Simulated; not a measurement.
## Geometry relaxation, with input and output: C13H12Co2O6 (part 1 of 2)

- system: C13H12Co2O6
- method: RKS r2SCAN-D4/def2-SVP

The geometry: GFN2-xTB start. Figures and captions count atoms from 1; the log counts them from 0 in places.

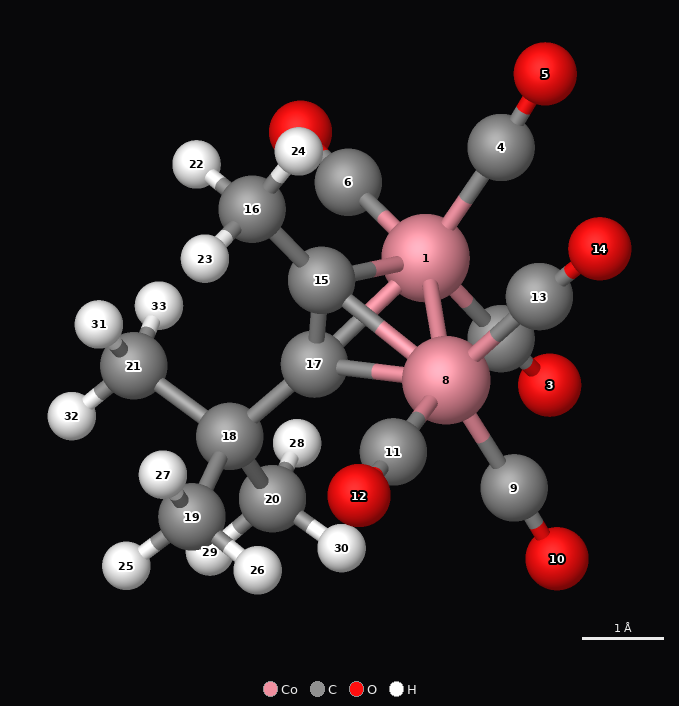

*The structure as given in the input (ball-and-stick view, seen at a tilt; atoms are numbered from 1 in the order of the input). Sticks mark near contacts.*

Bond lengths as drawn: Co–Co 2.40 Å, C–C 1.33 to 1.54 Å, C–Co 1.78 to 2.02 Å, C–H 1.09 Å and C–O 1.14 Å.

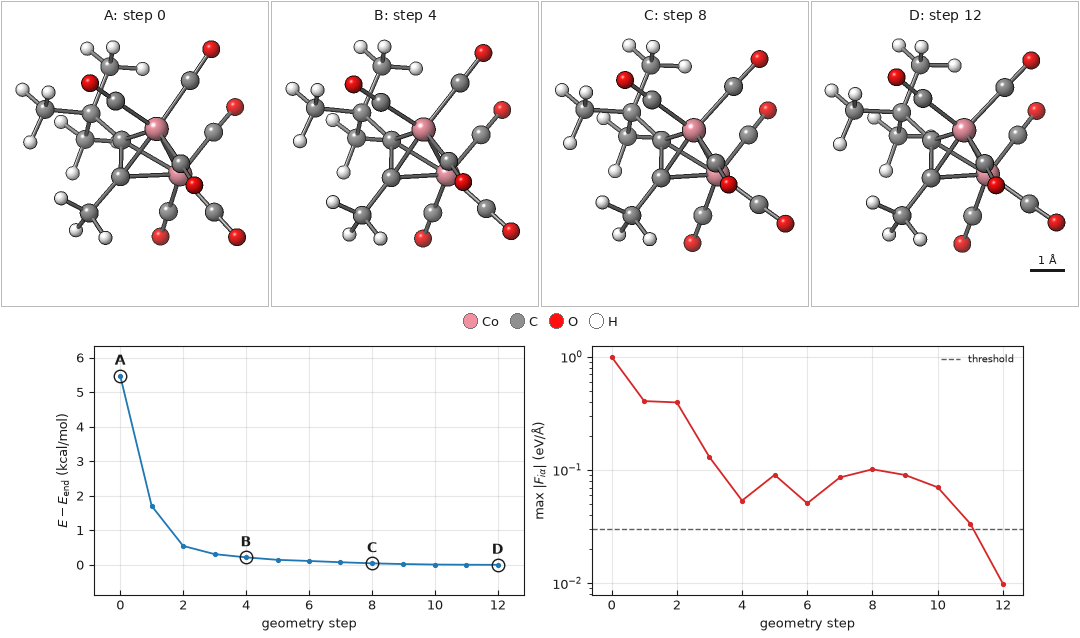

*Frames of the relaxation (ball-and-stick view, seen at a tilt) above the curves, on which the letters mark them (the first geometry is step 0 here and step 1 in the log).*

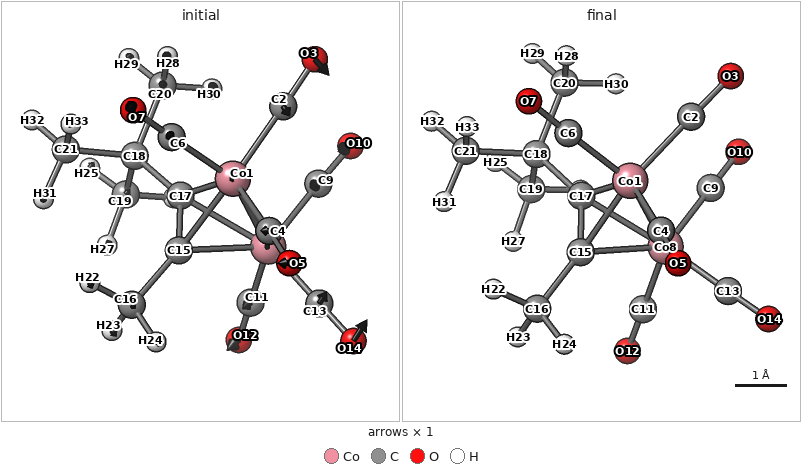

*Before (left) and after (right) the relaxation, at one scale (ball-and-stick view, seen at a tilt). The black arrows give the displacements, at true length.*

After 12 geometry steps the energy has fallen by 5.48 kcal/mol. Largest force component: 1 eV/Å at the start, 0.0099 eV/Å at the end. The largest move after the best rigid fit is that of O14, 0.52 Å. Largest moves by element: O 0.52 Å, C 0.32 Å, H 0.23 Å, Co 0.10 Å. Among the contacts that change: Co1–C17 2.020 → 1.968 Å, Co1–C15 2.008 → 1.956 Å, Co8–C15 2.006 → 1.966 Å, Co1–Co8 2.403 → 2.437 Å. Among the angles that change: Co1–Co8–C9 97.9° → 104.8°, C2–Co1–C4 114.1° → 107.9°, C9–Co8–C13 112.0° → 106.1°. (Atoms are counted from 1 in the order of the input.)

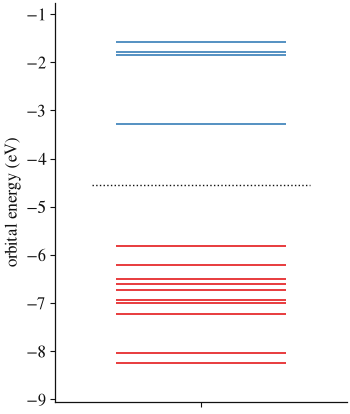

*Orbital energies near the frontier; the dotted line parts filled from empty levels, and levels within 0.02 eV of each other stand side by side.*

Highest filled −5.81 eV, lowest empty −3.28 eV, 2.53 eV apart.

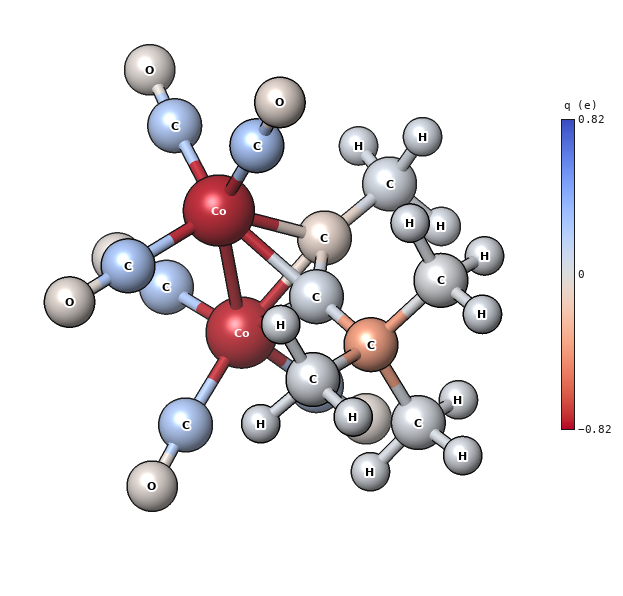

*Mulliken charges, as the colour of each atom (ball-and-stick view, seen at a tilt).*

By element: Co −0.78 to −0.77, C −0.39 to +0.27, O −0.05 to −0.04 and H +0.03 to +0.05 e.

The input and output of the run follow.

## Input
```yaml
crystal:
  periodic: [false, false, false]
  atoms:
    - {symbol: Co, position_ang: [-0.103230, 0.025200, 1.904000]}
    - {symbol: C, position_ang: [-1.181160, 1.435950, 2.208350]}
    - {symbol: O, position_ang: [-1.888400, 2.297810, 2.457990]}
    - {symbol: C, position_ang: [1.077480, -0.299450, 3.229830]}
    - {symbol: O, position_ang: [1.792010, -0.567680, 4.079700]}
    - {symbol: C, position_ang: [-1.259840, -1.268090, 2.283900]}
    - {symbol: O, position_ang: [-2.002230, -2.094900, 2.557390]}
    - {symbol: Co, position_ang: [1.414570, 1.197680, 0.455420]}
    - {symbol: C, position_ang: [0.521960, 2.765730, 0.376590]}
    - {symbol: O, position_ang: [0.000790, 3.778420, 0.285510]}
    - {symbol: C, position_ang: [2.397570, 1.301790, -1.022270]}
    - {symbol: O, position_ang: [3.051650, 1.343910, -1.959420]}
    - {symbol: C, position_ang: [2.774480, 1.254040, 1.632570]}
    - {symbol: O, position_ang: [3.674370, 1.345600, 2.330710]}
    - {symbol: C, position_ang: [0.959710, -0.754580, 0.389970]}
    - {symbol: C, position_ang: [1.714650, -2.016440, 0.160870]}
    - {symbol: C, position_ang: [-0.058910, -0.057350, -0.113330]}
    - {symbol: C, position_ang: [-1.063440, -0.149690, -1.226720]}
    - {symbol: C, position_ang: [-0.362190, 0.175360, -2.553150]}
    - {symbol: C, position_ang: [-2.233130, 0.815030, -1.023310]}
    - {symbol: C, position_ang: [-1.590520, -1.591370, -1.276020]}
    - {symbol: H, position_ang: [1.046170, -2.869640, 0.289200]}
    - {symbol: H, position_ang: [2.103250, -2.028400, -0.859780]}
    - {symbol: H, position_ang: [2.551280, -2.130990, 0.847170]}
    - {symbol: H, position_ang: [-1.058900, 0.040190, -3.377480]}
    - {symbol: H, position_ang: [-0.015950, 1.207180, -2.561220]}
    - {symbol: H, position_ang: [0.491130, -0.480410, -2.712540]}
    - {symbol: H, position_ang: [-2.767860, 0.579630, -0.104740]}
    - {symbol: H, position_ang: [-2.929390, 0.739430, -1.855480]}
    - {symbol: H, position_ang: [-1.879700, 1.842070, -0.965370]}
    - {symbol: H, position_ang: [-0.784340, -2.291010, -1.481880]}
    - {symbol: H, position_ang: [-2.334500, -1.680820, -2.064350]}
    - {symbol: H, position_ang: [-2.057380, -1.864190, -0.332130]}
basis:
  gaussian: {orbitals: def2-SVP}
hamiltonian: {xc: r2scan, dispersion: d4}
scf: {lower_state_search: "off"}
output: {orbitals: {seedname: orbitals}}
relax: {f_tol: 0.03, max_steps: 70}
```

Run as:
```bash
dft run in.yaml --threads 2 --pin off --events-out ev --progress --plain --max-ram 32768MiB --backend cuda --devices 0, --max-vram 18GiB
```

## The program's output
```
Functional definition: r2SCAN
  name "r2SCAN"
  cite "Furness, Kaplan, Ning, Perdew & Sun, J. Phys. Chem. Lett. 11, 8208 (2020) doi:10.1021/acs.jpclett.0c02405"
  cite "Furness, Kaplan, Ning, Perdew & Sun, J. Phys. Chem. Lett. 11, 9248 (2020) doi:10.1021/acs.jpclett.0c03077"
  parent r2scan
  parameter k0 = 0.174
  parameter k1 = 0.065
  parameter a1 = 4.9479
  exchange = r2scan_x(k0 = k0, k1 = k1, a1 = a1)
  correlation = r2scan_c
these checks for a lower state are left out or cut short: stability, starts, cluster_reference, orbital_swaps, neighbouring_geometries, increment
4380 factors; their error is unknown
mean field evaluation 1: about -101147.6005 eV, gradient 1.1e2 eV
mean field evaluation 2: about -100253.2544 eV, gradient 6.5e2 eV
mean field evaluation 4: about -101169.8248 eV, gradient 4.8e1 eV
mean field evaluation 8: about -101174.6991 eV, gradient 9.1e0 eV
mean field evaluation 16: about -101174.8178 eV, gradient 1.4e-1 eV
mean field evaluation 32: about -101174.6581 eV, gradient 2.0e-3 eV
mean field -101174.65807298 eV, -3718.1001055356 hartree, gradient 4.0e-6 eV, S^2 0.000000; 0 other end points of the search recorded, 0 dependent functions left out
the calculation of the forces begins
reference -101174.65809340 eV, -3718.1001062861 hartree; 96, 96 occupied and 292, 292 virtual orbitals, 4380 factors
relax step   1: F+E_penalty+E_count = -101175.09636858 eV  Δ(F+E_penalty+E_count) = +0.000e0 eV  max|allowed force component| = 9.984e-1 eV/Å  Δτ_max = 0.0000 Å  (35 SCF iters, accepted)
these checks for a lower state are left out or cut short: stability, starts, cluster_reference, orbital_swaps, neighbouring_geometries, increment
4380 factors; their error is unknown
mean field -101174.82208991 eV, -3718.1061330468 hartree, gradient 2.7e-6 eV, S^2 0.000000; 0 other end points of the search recorded, 0 dependent functions left out
[... from here on the field's lines of each further geometry are left out, up to the last ...]
relax step   2: F+E_penalty+E_count = -101175.25987124 eV  Δ(F+E_penalty+E_count) = -1.635e-1 eV  max|allowed force component| = 4.060e-1 eV/Å  Δτ_max = 0.1495 Å  (30 SCF iters, accepted)
relax step   3: F+E_penalty+E_count = -101175.31005425 eV  Δ(F+E_penalty+E_count) = -5.018e-2 eV  max|allowed force component| = 3.951e-1 eV/Å  Δτ_max = 0.1153 Å  (27 SCF iters, accepted)
relax step   4: F+E_penalty+E_count = -101175.32037184 eV  Δ(F+E_penalty+E_count) = -1.032e-2 eV  max|allowed force component| = 1.299e-1 eV/Å  Δτ_max = 0.0455 Å  (27 SCF iters, accepted)
relax step   5: F+E_penalty+E_count = -101175.32442812 eV  Δ(F+E_penalty+E_count) = -4.056e-3 eV  max|allowed force component| = 5.366e-2 eV/Å  Δτ_max = 0.0452 Å  (26 SCF iters, accepted)
relax step   6: F+E_penalty+E_count = -101175.32754478 eV  Δ(F+E_penalty+E_count) = -3.117e-3 eV  max|allowed force component| = 9.056e-2 eV/Å  Δτ_max = 0.0772 Å  (26 SCF iters, accepted)
relax step   7: F+E_penalty+E_count = -101175.32895177 eV  Δ(F+E_penalty+E_count) = -1.407e-3 eV  max|allowed force component| = 5.077e-2 eV/Å  Δτ_max = 0.0537 Å  (26 SCF iters, accepted)
relax step   8: F+E_penalty+E_count = -101175.33054205 eV  Δ(F+E_penalty+E_count) = -1.590e-3 eV  max|allowed force component| = 8.592e-2 eV/Å  Δτ_max = 0.0717 Å  (25 SCF iters, accepted)
relax step   9: F+E_penalty+E_count = -101175.33191907 eV  Δ(F+E_penalty+E_count) = -1.377e-3 eV  max|allowed force component| = 1.014e-1 eV/Å  Δτ_max = 0.0694 Å  (25 SCF iters, accepted)
relax step  10: F+E_penalty+E_count = -101175.33283575 eV  Δ(F+E_penalty+E_count) = -9.167e-4 eV  max|allowed force component| = 9.032e-2 eV/Å  Δτ_max = 0.0518 Å  (26 SCF iters, accepted)
relax step  11: F+E_penalty+E_count = -101175.33344647 eV  Δ(F+E_penalty+E_count) = -6.107e-4 eV  max|allowed force component| = 7.031e-2 eV/Å  Δτ_max = 0.0368 Å  (26 SCF iters, accepted)
the calculation of the forces begins
reference -101174.89166303 eV, -3718.1086898115 hartree; 96, 96 occupied and 292, 292 virtual orbitals, 4380 factors
relax step  12: F+E_penalty+E_count = -101175.33368510 eV  Δ(F+E_penalty+E_count) = -2.386e-4 eV  max|allowed force component| = 3.350e-2 eV/Å  Δτ_max = 0.0121 Å  (28 SCF iters, accepted)
these checks for a lower state are left out or cut short: stability, starts, cluster_reference, orbital_swaps, neighbouring_geometries, increment
4380 factors; their error is unknown
mean field -101174.89177844 eV, -3718.1086940530 hartree, gradient 2.8e-6 eV, S^2 0.000000; 0 other end points of the search recorded, 0 dependent functions left out
the calculation of the forces begins
reference -101174.89179887 eV, -3718.1086948038 hartree; 96, 96 occupied and 292, 292 virtual orbitals, 4380 factors
```

Run time: the r2SCAN-D4/def2-SVP relaxation behind this (33 atoms in its input) took 81 s (wall time) on one NVIDIA H100 GPU, with 2 threads of AMD EPYC 7R13. The host and GPU were shared, so the time is rough. The program was a development build.
